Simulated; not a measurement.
# Run report: C, geometry relaxation (part 1 of 2)

C (slab, 22 atoms in the cell), computed with DFT PBE+D3(BJ), scalar-relativistic, plane waves, PAW, no spin polarisation.

The structure derives from an entry of the Crystallography Open Database. The input holds or restrains some coordinates. Forces given for the steps count only the free coordinates. It belongs to a series of runs on one base structure; here: clean surface, atoms relaxed.

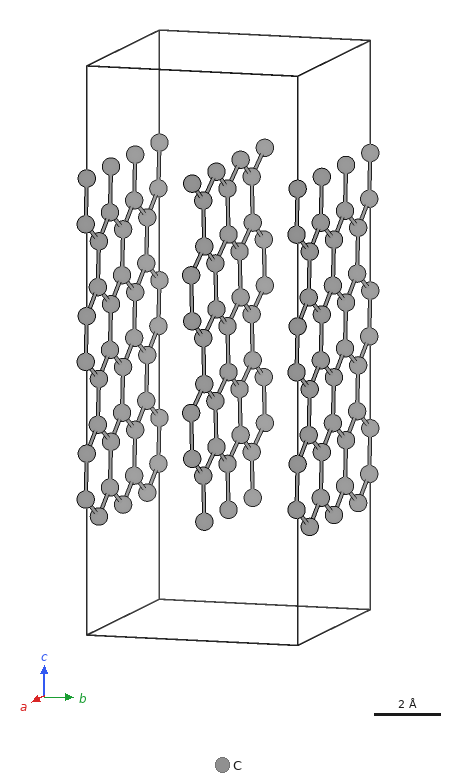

The input geometry (ball-and-stick view of the 3 × 1 repeat of the cell, with the vacuum cut short, seen slightly off an axis). An atom can appear more than once, as a periodic image.

**Summary**

| quantity | value |
| --- | --- |
| outcome | converged under the restraints of the input |
| electrons treated | 88 |
| free energy | −5511.1828 eV |
| work function, top face | 5.52 eV |
| work function, bottom face | 7.30 eV |
| Fermi energy | −1.361 eV |
| gap on the k-point mesh | none (metallic) |
| final volume | 514.80 Å³ |
| work function (upper face) | 5.52 eV |
| largest force (length of the vector) at the end, held atoms and coordinates included | 2.619 eV/Å |
| hardware | 2 threads of Intel Xeon @ 2.90GHz (Ice Lake), 32 GiB of memory available, shared host |
| wall time | 11 min (CPU time 22 min) |
| peak memory | 1.6 GiB |

**The input**
```yaml
crystal:
  lattice:
    - [2.46999881, 0.0, 0.0]
    - [0.0, 6.79, 0.0]
    - [0.0, 0.0, 30.6954083588]
  atoms:
    - { symbol: C, position: [0.5, 0.0, 0.3257816245] }
    - { symbol: C, position: [0.5, 0.5, 0.3257816245] }
    - { symbol: C, position: [0.0, 0.995, 0.3490107419] }
    - { symbol: C, position: [0.5, 0.495, 0.3722398592] }
    - { symbol: C, position: [0.0, 0.0, 0.3954689766] }
    - { symbol: C, position: [0.0, 0.5, 0.3954689766] }
    - { symbol: C, position: [0.5, 0.995, 0.4186980939] }
    - { symbol: C, position: [0.0, 0.495, 0.4419272113] }
    - { symbol: C, position: [0.5, 0.0, 0.4651563286] }
    - { symbol: C, position: [0.5, 0.5, 0.4651563286] }
    - { symbol: C, position: [0.0, 0.995, 0.488385446] }
    - { symbol: C, position: [0.5, 0.495, 0.511614554] }
    - { symbol: C, position: [0.0, 0.0, 0.5348436714] }
    - { symbol: C, position: [0.0, 0.5, 0.5348436714] }
    - { symbol: C, position: [0.5, 0.995, 0.5580727887] }
    - { symbol: C, position: [0.0, 0.495, 0.5813019061] }
    - { symbol: C, position: [0.5, 0.0, 0.6045310234] }
    - { symbol: C, position: [0.5, 0.5, 0.6045310234] }
    - { symbol: C, position: [0.0, 0.995, 0.6277601408] }
    - { symbol: C, position: [0.5, 0.495, 0.6509892581] }
    - { symbol: C, position: [0.0, 0.0, 0.6742183755] }
    - { symbol: C, position: [0.0, 0.5, 0.6742183755] }
basis:
  ecutwfc: 600.0
  fft_grid_basis: typed
kpoints:
  mp_grid: { grid: [10, 4, 1] }
hamiltonian:
  xc: pbe
  dispersion: d3bj
  pseudopotentials: { kind: paw }
scf:
  occupations: { method: gaussian, width: 0.1 }
output:
  forces: true
  eigenvalues: true
efield:
  axis: 3
  dipole_correction: true
  ramp_width: 0.04
relax:
  adjacent_minimum: "off"
  f_tol: 0.04
  max_steps: 40
  constraints: [{ sites: [0, 1, 2, 3, 4, 5, 6, 7, 8, 9, 10] }]
```

Run as:
```bash
dft run input.yaml --threads 2 --pin off --max-ram 4423MiB --backend cpu --events-out ev --progress --plain --runs-dir out
```

**The program's output**
```
Engine: dft, x86_64-unknown-linux-gnu
Pseudopotentials: kind: paw
Pseudopotential: C, paw, valence charge 4, recommended cutoff 420 eV (normal), C.paw
Functional definition: PBE
  parameter kappa = 0.804
  parameter beta = 0.06672455060314922
  exchange = pbe_x(kappa = kappa, mu = beta*pi^2/3)
  correlation = pbe_c(beta = beta)
Crystal: 22 atoms, lattice volume = 514.802 Å³
Basis set: ecut = 600 eV, 17069 PW (Γ), exchange–correlation on 40×120×500 points (8 copies of the dense FFT grid, shifted against one another)
Bands: 66, of which v1, the nominal top of the filled ones, is band 44 counted from 1 (43 counted from 0)
Symmetry: 2 space group operations
k-points: 18 of 40 (time reversal used)
Non-local potential: C, projectors of the file, l = 0: 2, l = 1: 2, l = 2: 1
PAW form: soft (Blöchl's): semilocal exchange-correlation on the pseudo side does not see the compensation charge
PAW one-centre angular grid: C, 110 points (default); XC on 64 Gauss nodes
Initial density: superposition of atomic densities (neutral atoms: chi_scale 0, normalization atom), corrected by the library's trained network
Initial wavefunctions: pseudopotential atomic-orbital guess
Functional: x = pbe(κ = 0.804, μ = 0.2195149727645171), c = pbe(β = 0.06672455060314922)
SCF iter   1: F=—  HF=-5508.034208 eV  |F-HF|=—  |Δ(HF+E_count)|=         —  Δρ=2.41e-2  dr2=6.61e0  ethr=1.77e-3  p=0.000 e·Å  D=1.34e-14 V/Å  ΔV_dip=-0.00 eV  dr2_dipole=1.12e-6  V_vac-E_F(+/−)=7.92/7.92 eV  ⟨swp⟩=11.3  Hψ=7604  notcnv=0  defer=153
efield: sawtooth ramp at fractional position 0.9800 (placed from the atoms, in the widest stretch of the axis that holds none; the zero of the levels goes with the place), width 0.0400; the density the first Hamiltonian is built on has a dipole p = 0.000 e·Å; the dipole correction subtracts the counter field D = 1.34e-14 V/Å, which shifts the + side's vacuum level by -0.00 eV against the − side's; the planar-averaged density in the ramp window peaks in size at 3.9e-6 e/Å³
preconditioner: auto → LDOS  [metal: Δε(μ)=0.004 eV  Ē_g=13.874 eV  σ=0.100 eV  W_gap=0.02  n_scr=70 (ndim 8)  ℏωp=15.4 eV  f_vac=0.554  D(μ)=6.11/eV (n_scr^D=36)  β→1.0]
SCF iter   2: F=—  HF=-5510.928075 eV  |F-HF|=—  |Δ(HF+E_count)|=    2.89e0  Δρ=5.62e-2  dr2=4.92e1  ethr=1.77e-3  p=-0.000 e·Å  D=-4.26e-5 V/Å  ΔV_dip=0.00 eV  dr2_dipole=1.61e-5  V_vac-E_F(+/−)=7.71/7.71 eV  ⟨swp⟩=2.9  Hψ=2134  notcnv=0  defer=289  recentre
SCF iter   3: F=—  HF=-5507.546362 eV  |F-HF|=—  |Δ(HF+E_count)|=    3.38e0  Δρ=1.33e-2  dr2=1.88e0  ethr=1.77e-3  p=0.000 e·Å  D=2.77e-5 V/Å  ΔV_dip=-0.00 eV  dr2_dipole=1.34e-4  V_vac-E_F(+/−)=7.60/7.60 eV  ⟨swp⟩=2.8  Hψ=2103  notcnv=0  defer=179
SCF iter   4: F=—  HF=-5507.636935 eV  |F-HF|=—  |Δ(HF+E_count)|=   9.06e-2  Δρ=1.51e-2  dr2=3.71e0  ethr=1.77e-3  p=0.000 e·Å  D=8.87e-6 V/Å  ΔV_dip=-0.00 eV  dr2_dipole=8.55e-6  V_vac-E_F(+/−)=7.35/7.35 eV  ⟨swp⟩=1.8  Hψ=1415  notcnv=0  defer=224
SCF iter   5: F=—  HF=-5507.511225 eV  |F-HF|=—  |Δ(HF+E_count)|=   1.26e-1  Δρ=7.30e-3  dr2=8.48e-1  ethr=1.77e-3  p=-0.000 e·Å  D=-1.14e-5 V/Å  ΔV_dip=0.00 eV  dr2_dipole=9.23e-8  V_vac-E_F(+/−)=7.37/7.37 eV  ⟨swp⟩=1.0  Hψ=932  notcnv=0  defer=224
SCF iter   6: F=—  HF=-5507.515098 eV  |F-HF|=—  |Δ(HF+E_count)|=   3.87e-3  Δρ=9.01e-3  dr2=1.25e0  ethr=9.63e-4  p=0.000 e·Å  D=4.46e-6 V/Å  ΔV_dip=-0.00 eV  dr2_dipole=1.73e-5  V_vac-E_F(+/−)=7.32/7.32 eV  ⟨swp⟩=1.7  Hψ=1065  notcnv=0  defer=239
SCF iter   7: F=—  HF=-5507.476513 eV  |F-HF|=—  |Δ(HF+E_count)|=   3.86e-2  Δρ=1.92e-3  dr2=5.29e-2  ethr=9.63e-4  p=-0.000 e·Å  D=-8.47e-7 V/Å  ΔV_dip=0.00 eV  dr2_dipole=2.86e-6  V_vac-E_F(+/−)=7.33/7.33 eV  ⟨swp⟩=1.1  Hψ=1273  notcnv=0  defer=228
SCF iter   8: F=—  HF=-5507.475232 eV  |F-HF|=—  |Δ(HF+E_count)|=   1.28e-3  Δρ=1.03e-3  dr2=1.52e-2  ethr=6.01e-5  p=-0.000 e·Å  D=-1.71e-6 V/Å  ΔV_dip=0.00 eV  dr2_dipole=4.57e-8  V_vac-E_F(+/−)=7.33/7.33 eV  ⟨swp⟩=1.0  Hψ=936  notcnv=0  defer=228
SCF iter   9: F=—  HF=-5507.475121 eV  |F-HF|=—  |Δ(HF+E_count)|=   1.11e-4  Δρ=1.08e-3  dr2=1.81e-2  ethr=1.73e-5  p=-0.000 e·Å  D=-1.07e-6 V/Å  ΔV_dip=0.00 eV  dr2_dipole=1.05e-7  V_vac-E_F(+/−)=7.32/7.32 eV  ⟨swp⟩=1.0  Hψ=950  notcnv=0  defer=228
SCF iter  10: F=—  HF=-5507.474570 eV  |F-HF|=—  |Δ(HF+E_count)|=   5.51e-4  Δρ=6.59e-5  dr2=3.56e-5  ethr=1.73e-5  p=-0.000 e·Å  D=-3.63e-7 V/Å  ΔV_dip=0.00 eV  dr2_dipole=8.11e-8  V_vac-E_F(+/−)=7.32/7.32 eV  ⟨swp⟩=1.0  Hψ=936  notcnv=0  defer=228
SCF iter  11: F=-5507.474549 eV  HF=-5507.474579 eV  |F-HF|=3.00e-5  |Δ(HF+E_count)|=   8.87e-6  Δρ=5.30e-5  dr2=3.71e-5  ethr=4.04e-8  p=0.000 e·Å  D=8.78e-7 V/Å  ΔV_dip=-0.00 eV  dr2_dipole=8.64e-10  V_vac-E_F(+/−)=7.32/7.32 eV  ⟨swp⟩=29.3  Hψ=8993  notcnv=0
SCF 1 converged in 11 iterations: F = -5507.474549 eV  dr2 = 3.71e-5
  greatest PAW one-centre occupation: 0.718 electrons in one spin orbital (limit 2), on the C atom at site 1 (counted from 0), in its partial waves of l = 0
relax step   1: F+E_penalty+E_count = -5507.47454853 eV  Δ(F+E_penalty+E_count) = +0.000e0 eV  max|allowed force component| = 2.534e0 eV/Å  Δτ_max = 0.0000 Å  (11 SCF iters, dr2 threshold 4.00e-5 eV, accepted)
Initial density: handed on by an earlier stage of this run
Initial wavefunctions: those handed on with the density
iter 1 solved again at ethr=6.10e-4 eV; its pass at ethr=3.10e-3 eV (dr2=5.36e-1 eV) is discarded
SCF iter   1: F=—  HF=-5507.647013 eV  |F-HF|=—  |Δ(HF+E_count)|=         —  Δρ=7.72e-3  dr2=5.14e-1  ethr=6.10e-4  p=0.000 e·Å  D=8.78e-7 V/Å  ΔV_dip=-0.00 eV  dr2_dipole=6.52e-2  V_vac-E_F(+/−)=7.31/7.31 eV  ⟨swp⟩=1.0  Hψ=3739  notcnv=0  defer=253
efield: sawtooth ramp at fractional position 0.9800 (handed on by an earlier solve), width 0.0400; the density the first Hamiltonian is built on has a dipole p = 0.000 e·Å; the dipole correction subtracts the counter field D = 8.78e-7 V/Å, which shifts the + side's vacuum level by -0.00 eV against the − side's; the planar-averaged density in the ramp window peaks in size at 1.1e-7 e/Å³
preconditioner: auto → LDOS  [metal: Δε(μ)=0.009 eV  Ē_g=13.854 eV  σ=0.100 eV  W_gap=0.05  n_scr=70 (ndim 8)  ℏωp=15.4 eV  f_vac=0.555  D(μ)=11.63/eV (n_scr^D=66)  β→1.0]
SCF iter   2: F=—  HF=-5507.629182 eV  |F-HF|=—  |Δ(HF+E_count)|=   1.78e-2  Δρ=3.52e-3  dr2=1.30e-1  ethr=5.84e-4  p=0.006 e·Å  D=2.26e-3 V/Å  ΔV_dip=-0.07 eV  dr2_dipole=4.97e-3  V_vac-E_F(+/−)=7.25/7.31 eV  ⟨swp⟩=2.2  Hψ=1622  notcnv=0  defer=253
SCF iter   3: F=—  HF=-5507.599788 eV  |F-HF|=—  |Δ(HF+E_count)|=   2.94e-2  Δρ=1.24e-3  dr2=1.64e-2  ethr=1.48e-4  p=0.007 e·Å  D=2.37e-3 V/Å  ΔV_dip=-0.07 eV  dr2_dipole=2.42e-5  V_vac-E_F(+/−)=7.25/7.32 eV  ⟨swp⟩=2.2  Hψ=1671  notcnv=0  defer=253
SCF iter   4: F=—  HF=-5507.597407 eV  |F-HF|=—  |Δ(HF+E_count)|=   2.38e-3  Δρ=3.71e-4  dr2=1.85e-3  ethr=1.86e-5  p=0.008 e·Å  D=2.68e-3 V/Å  ΔV_dip=-0.08 eV  dr2_dipole=1.51e-4  V_vac-E_F(+/−)=7.24/7.32 eV  ⟨swp⟩=2.5  Hψ=1747  notcnv=0  defer=254
SCF iter   5: F=—  HF=-5507.597392 eV  |F-HF|=—  |Δ(HF+E_count)|=   1.52e-5  Δρ=1.82e-4  dr2=3.89e-4  ethr=2.10e-6  p=0.008 e·Å  D=2.84e-3 V/Å  ΔV_dip=-0.09 eV  dr2_dipole=6.55e-6  V_vac-E_F(+/−)=7.23/7.32 eV  ⟨swp⟩=1.4  Hψ=1089  notcnv=0  defer=254
SCF iter   6: F=-5507.597382 eV  HF=-5507.597407 eV  |F-HF|=2.50e-5  |Δ(HF+E_count)|=   1.49e-5  Δρ=5.93e-5  dr2=4.00e-5  ethr=1.14e-7  p=0.009 e·Å  D=2.99e-3 V/Å  ΔV_dip=-0.09 eV  dr2_dipole=2.00e-7  V_vac-E_F(+/−)=7.23/7.32 eV  ⟨swp⟩=23.5  Hψ=8338  notcnv=0
SCF 2 converged in 6 iterations: F = -5507.597382 eV  dr2 = 4.00e-5
relax step   2: F+E_penalty+E_count = -5507.59738153 eV  Δ(F+E_penalty+E_count) = -1.228e-1 eV  max|allowed force component| = 1.582e0 eV/Å  Δτ_max = 0.0651 Å  (6 SCF iters, dr2 threshold 1.00e-4 eV, accepted)
[... from here on the SCF iterations and repeated set-up lines of each step are left out, up to the last step ...]
SCF 3 converged in 7 iterations: F = -5507.654130 eV  dr2 = 5.58e-5
relax step   3: F+E_penalty+E_count = -5507.65413038 eV  Δ(F+E_penalty+E_count) = -5.675e-2 eV  max|allowed force component| = 5.288e-1 eV/Å  Δτ_max = 0.0862 Å  (7 SCF iters, dr2 threshold 1.00e-4 eV, accepted)
SCF 4 converged in 8 iterations: F = -5507.710089 eV  dr2 = 1.46e-5
relax step   4: F+E_penalty+E_count = -5507.71008904 eV  Δ(F+E_penalty+E_count) = -5.596e-2 eV  max|allowed force component| = 4.112e-1 eV/Å  Δτ_max = 0.2000 Å  (8 SCF iters, dr2 threshold 3.12e-5 eV, accepted)
SCF 5 converged in 10 iterations: F = -5507.908051 eV  dr2 = 6.30e-6
relax step   5: F+E_penalty+E_count = -5507.90805132 eV  Δ(F+E_penalty+E_count) = -1.980e-1 eV  max|allowed force component| = 1.316e0 eV/Å  Δτ_max = 0.1981 Å  (10 SCF iters, dr2 threshold 1.89e-5 eV, accepted)
SCF 6 converged in 8 iterations: F = -5508.427942 eV  dr2 = 6.06e-5
relax step   6: F+E_penalty+E_count = -5508.42794246 eV  Δ(F+E_penalty+E_count) = -5.199e-1 eV  max|allowed force component| = 2.687e0 eV/Å  Δτ_max = 0.1949 Å  (8 SCF iters, dr2 threshold 1.00e-4 eV, accepted)
SCF 7 converged in 10 iterations: F = -5509.384911 eV  dr2 = 1.50e-5
relax step   7: F+E_penalty+E_count = -5509.38491127 eV  Δ(F+E_penalty+E_count) = -9.570e-1 eV  max|allowed force component| = 3.771e0 eV/Å  Δτ_max = 0.1979 Å  (10 SCF iters, dr2 threshold 1.00e-4 eV, accepted)
SCF 8 converged in 11 iterations: F = -5510.686929 eV  dr2 = 5.01e-5
relax step   8: F+E_penalty+E_count = -5510.68692914 eV  Δ(F+E_penalty+E_count) = -1.302e0 eV  max|allowed force component| = 3.324e0 eV/Å  Δτ_max = 0.1948 Å  (11 SCF iters, dr2 threshold 1.00e-4 eV, accepted)
SCF 9 converged in 7 iterations: F = -5510.605619 eV  dr2 = 2.46e-5
relax step   9: F+E_penalty+E_count = -5510.60561872 eV  Δ(F+E_penalty+E_count) = +8.131e-2 eV  max|allowed force component| = 7.662e0 eV/Å  Δτ_max = 0.1950 Å  (7 SCF iters, dr2 threshold 1.00e-4 eV, rejected (line search))
SCF 10 converged in 12 iterations: F = -5511.074735 eV  dr2 = 6.73e-9
relax step  10: F+E_penalty+E_count = -5511.07473464 eV  Δ(F+E_penalty+E_count) = -3.878e-1 eV  max|allowed force component| = 1.440e0 eV/Å  Δτ_max = 0.0947 Å  (12 SCF iters, accepted)
SCF 11 converged in 6 iterations: F = -5511.142918 eV  dr2 = 2.05e-5
relax step  11: F+E_penalty+E_count = -5511.14291793 eV  Δ(F+E_penalty+E_count) = -6.818e-2 eV  max|allowed force component| = 1.320e0 eV/Å  Δτ_max = 0.0974 Å  (6 SCF iters, dr2 threshold 1.00e-4 eV, accepted)
SCF 12 converged in 6 iterations: F = -5511.146973 eV  dr2 = 9.02e-6
relax step  12: F+E_penalty+E_count = -5511.14697333 eV  Δ(F+E_penalty+E_count) = -4.055e-3 eV  max|allowed force component| = 6.337e-1 eV/Å  Δτ_max = 0.1500 Å  (6 SCF iters, dr2 threshold 1.00e-4 eV, accepted)
SCF 13 converged in 5 iterations: F = -5511.180498 eV  dr2 = 1.40e-5
relax step  13: F+E_penalty+E_count = -5511.18049834 eV  Δ(F+E_penalty+E_count) = -3.353e-2 eV  max|allowed force component| = 1.497e-1 eV/Å  Δτ_max = 0.0719 Å  (5 SCF iters, dr2 threshold 9.25e-5 eV, accepted)
SCF 14 converged in 9 iterations: F = -5511.182129 eV  dr2 = 3.46e-8
relax step  14: F+E_penalty+E_count = -5511.18212899 eV  Δ(F+E_penalty+E_count) = -1.631e-3 eV  max|allowed force component| = 1.928e-2 eV/Å  Δτ_max = 0.0305 Å  (9 SCF iters, accepted)
SCF iter   1: F=—  HF=-5511.201408 eV  |F-HF|=—  |Δ(HF+E_count)|=         —  Δρ=4.22e-3  dr2=5.51e-2  ethr=6.04e-4  p=0.166 e·Å  D=5.83e-2 V/Å  ΔV_dip=-1.79 eV  dr2_dipole=1.64e-6  V_vac-E_F(+/−)=5.52/7.31 eV  ⟨swp⟩=2.8  Hψ=2517  notcnv=0  defer=246
efield: sawtooth ramp at fractional position 0.9800 (handed on by an earlier solve), width 0.0400; the density the first Hamiltonian is built on has a dipole p = 0.166 e·Å; the dipole correction subtracts the counter field D = 5.83e-2 V/Å, which shifts the + side's vacuum level by -1.79 eV against the − side's; the planar-averaged density in the ramp window peaks in size at 5.8e-8 e/Å³
preconditioner: auto → LDOS  [metal: Δε(μ)=0.014 eV  Ē_g=14.072 eV  σ=0.100 eV  W_gap=0.08  n_scr=70 (ndim 8)  ℏωp=15.4 eV  f_vac=0.576  D(μ)=7.24/eV (n_scr^D=40)  β→1.0]
SCF iter   2: F=—  HF=-5511.194290 eV  |F-HF|=—  |Δ(HF+E_count)|=   7.12e-3  Δρ=1.89e-3  dr2=3.04e-2  ethr=6.26e-5  p=0.170 e·Å  D=5.98e-2 V/Å  ΔV_dip=-1.83 eV  dr2_dipole=8.86e-5  V_vac-E_F(+/−)=5.47/7.31 eV  ⟨swp⟩=2.0  Hψ=2227  notcnv=0  defer=262
SCF iter   3: F=—  HF=-5511.183450 eV  |F-HF|=—  |Δ(HF+E_count)|=   1.08e-2  Δρ=4.16e-4  dr2=1.80e-3  ethr=3.45e-5  p=0.163 e·Å  D=5.75e-2 V/Å  ΔV_dip=-1.76 eV  dr2_dipole=3.46e-5  V_vac-E_F(+/−)=5.54/7.31 eV  ⟨swp⟩=2.0  Hψ=1486  notcnv=0  defer=262
SCF iter   4: F=—  HF=-5511.183037 eV  |F-HF|=—  |Δ(HF+E_count)|=   4.12e-4  Δρ=1.23e-4  dr2=8.09e-5  ethr=2.04e-6  p=0.166 e·Å  D=5.83e-2 V/Å  ΔV_dip=-1.79 eV  dr2_dipole=5.93e-7  V_vac-E_F(+/−)=5.52/7.31 eV  ⟨swp⟩=2.1  Hψ=1617  notcnv=0  defer=262
SCF iter   5: F=—  HF=-5511.182800 eV  |F-HF|=—  |Δ(HF+E_count)|=   2.37e-4  Δρ=2.60e-5  dr2=2.18e-6  ethr=9.19e-8  p=0.166 e·Å  D=5.82e-2 V/Å  ΔV_dip=-1.79 eV  dr2_dipole=2.62e-9  V_vac-E_F(+/−)=5.52/7.31 eV  ⟨swp⟩=2.1  Hψ=1714  notcnv=0  defer=248
SCF iter   6: F=—  HF=-5511.182801 eV  |F-HF|=—  |Δ(HF+E_count)|=   3.35e-7  Δρ=6.90e-6  dr2=2.48e-7  ethr=2.48e-9  p=0.166 e·Å  D=5.82e-2 V/Å  ΔV_dip=-1.79 eV  dr2_dipole=1.86e-11  V_vac-E_F(+/−)=5.52/7.31 eV  ⟨swp⟩=2.0  Hψ=1710  notcnv=0  defer=248
SCF iter   7: F=-5511.182801 eV  HF=-5511.182801 eV  |F-HF|=2.08e-8  |Δ(HF+E_count)|=   5.15e-8  Δρ=2.44e-6  dr2=4.48e-8  ethr=1.14e-10  p=0.166 e·Å  D=5.82e-2 V/Å  ΔV_dip=-1.79 eV  dr2_dipole=1.44e-9  V_vac-E_F(+/−)=5.52/7.31 eV  ⟨swp⟩=17.1  Hψ=7277  notcnv=0
SCF 15 converged in 7 iterations: F = -5511.182801 eV  dr2 = 4.48e-8
relax step  15: F+E_penalty+E_count = -5511.18280061 eV  Δ(F+E_penalty+E_count) = -6.716e-4 eV  max|allowed force component| = 1.986e-2 eV/Å  Δτ_max = 0.0384 Å  (7 SCF iters, accepted)
```

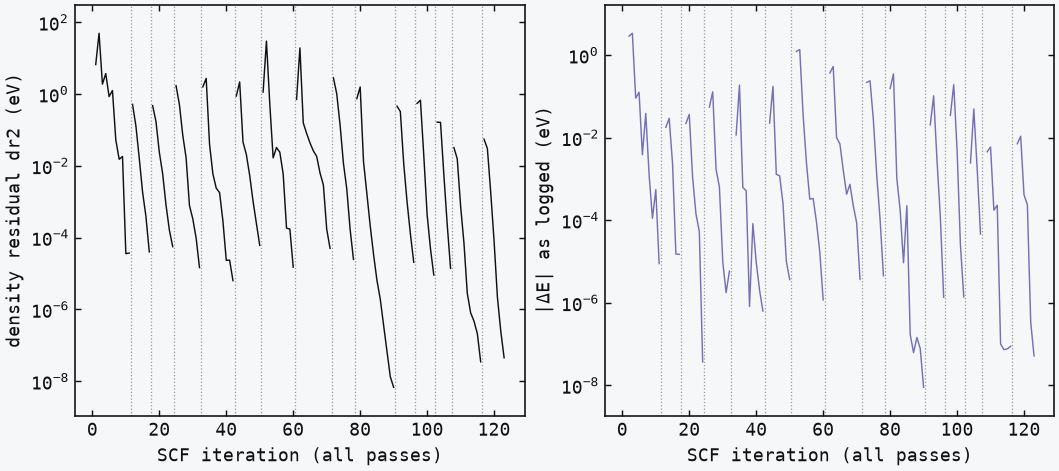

Convergence of the self-consistent field: density residual dr2 and size of the energy change against the SCF iteration. The dotted lines part the SCF passes of the relaxation: geometry steps, rejected trials and re-solves on a re-selected basis. The 15 passes take 5 to 12 iterations each, 123 in all.

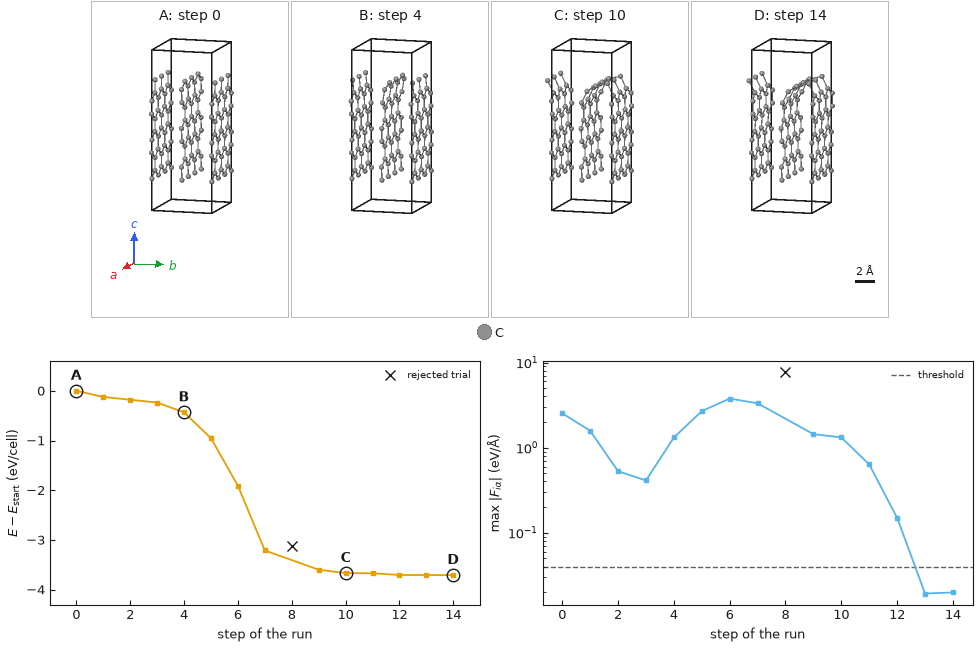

Frames of the restrained relaxation (ball-and-stick view of the 3 × 1 repeat of the cell, with the vacuum cut short (origin shifted), seen slightly off an axis) above the curves, on which the letters mark them (the first geometry is step 0 here and step 1 in the log).
